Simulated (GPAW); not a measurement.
# A resonance of the Pd L₃ edge of Pd (Palladium, Fm-3m) against bond length

The cell was scaled uniformly, with the atoms at fixed fractional places, and the Pd L₃ spectrum of atom 1 (12 Pd at 2.75 Å (cuboctahedral, site symmetry m-3m) at V × 1) was computed each time (GPAW, LDA, excited-electron core hole (neutral cell), 8-atom cell with 5.5 Å between holes, 6×6×6 k points, dipole transitions, Gaussian full width 2.25 eV up to 4 eV, rising linearly to 3.5 eV at 25 eV). One of the maxima over 12 eV that can be followed through the series is drawn at random; its energy counts from each run's own zero, the lowest empty level, and is refined by a parabola through three grid points.

| volume | nearest distance R (Å) | maximum (eV) |
| --- | --- | --- |
| V × 0.91 | 2.668 | ? |
| V × 1 | 2.753 | 21.36 |
| V × 1.03 | 2.780 | 20.99 |
| V × 1.06 | 2.807 | 20.63 |

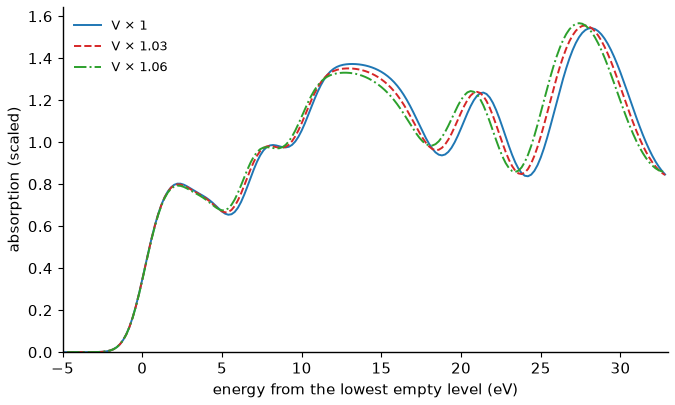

The spectra of the runs whose value is given.

A scattering resonance should follow E = a + b/R². Fit this to the given rows and predict the maximum at V × 0.91.

With x = 1/R²: 0.13194, 0.12939 and 0.12692 Å⁻², mean 0.12942; the mean of E is 20.993 eV. Σ(x − x̄)(E − Ē) = 0.001832 and Σ(x − x̄)² = 1.26e-05, so b = 145.4 eV Å² and a = 20.993 − 145.4 × 0.12942 = 2.17 eV. The line passes the given rows within 0.00 eV. At R = 2.668 Å, x = 0.14048 and E = 22.60 eV. The run gives 22.56 eV: the extrapolation misses by +0.04 eV, against a total move of 1.93 eV over the series. The offset a shouldn't be read as the rule's energy origin: the zero itself moves with volume. Over so small a range of R any smooth trend fits this form. Only the L₃ part is meant: spin–orbit coupling of the core level isn't computed and the L₂ copy isn't added. The script folds with a Gaussian, whereas the core hole's own line is a Lorentzian, so the onset is too steep and the first peak too high.

Wall times in the study that this comes from, which may hold more runs than are used here (GPAW, LDA, Pd, cutoff 430 eV), all on 2 MPI ranks of Arm Neoverse V2, shared host:

| run | atoms | k-mesh | spectrum's k-mesh | empty bands | core hole | wall time |
| --- | --- | --- | --- | --- | --- | --- |
| SCF | 1 | 11×11×11 | – | – | – | 6.7 s |
| core-level spectrum | 8 | 6×6×6 | 6×6×6 | 113 | XCH | 2.7 min |
| core-level spectrum | 8 | 6×6×6 | 6×6×6 | 107 | XCH | 2.6 min |
| core-level spectrum | 8 | 6×6×6 | 6×6×6 | 115 | XCH | 2.7 min |
| core-level spectrum | 8 | 6×6×6 | 6×6×6 | 117 | XCH | 2.9 min |

[Hosts, paths, dates, database ids (printed as entryN), source tags and the programs' standing remarks are cut or masked in the printed files.]

[Lists of maxima count a maximum above −3 eV only where it reaches 4 % of the highest in the window and stands out from its surroundings by 2 % of it (1.5 % where it reaches 55 %); shoulders and weaker maxima are passed over, and of the rest the first, up to two pre-edge ones and the few strongest are named.]
